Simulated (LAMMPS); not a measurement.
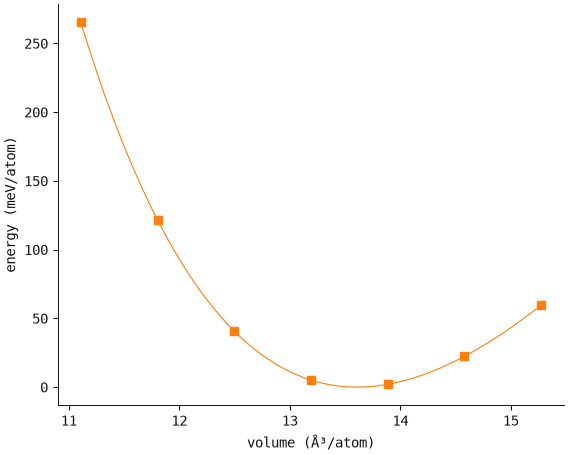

The picture above shows the energy against volume.

Method: interatomic potential or force field; energies at scaled volumes of the given cell, shape and fractions fixed unless a setting frees them, counted from the fit's minimum, third-order Birch-Murnaghan fit (LAMMPS 22 Jul 2025 update 4).

Question: For which of these solids was it computed?
A. Al, Fm-3m (No. 225)
B. CaO, Fm-3m (No. 225)
C. Mo₃Ir, Pm-3n (No. 223)
D. Si, P6_3/mmc (No. 194)

Answer: B, CaO: energy from 2 meV/atom to 265 meV/atom, V0 13.61 Å³/atom, B0 120 GPa. The others give: Si, energy from 0.12 meV/atom to 22.85 meV/atom, V0 20.04 Å³/atom, B0 97.7 GPa; Mo₃Ir, energy from 0.46 meV/atom to 58.41 meV/atom, V0 15.43 Å³/atom, B0 250 GPa; Al, energy from 0.08 meV/atom to 38.66 meV/atom, V0 17 Å³/atom, B0 96.4 GPa.

For Mo₃Ir, limits of the calculation: cross terms by mixing rule.

For Si, limits of the calculation: shape and atomic fractions are frozen while scaling, which makes layered, chain and framework solids too stiff.

Cost: 4 timed runs behind this took 0.09 to 0.22 s of wall time each, on one thread of various Arm Neoverse and Intel Xeon processors. Launch command: `lmp -in in.lammps -log none -nocite`. The hosts were shared with other jobs.
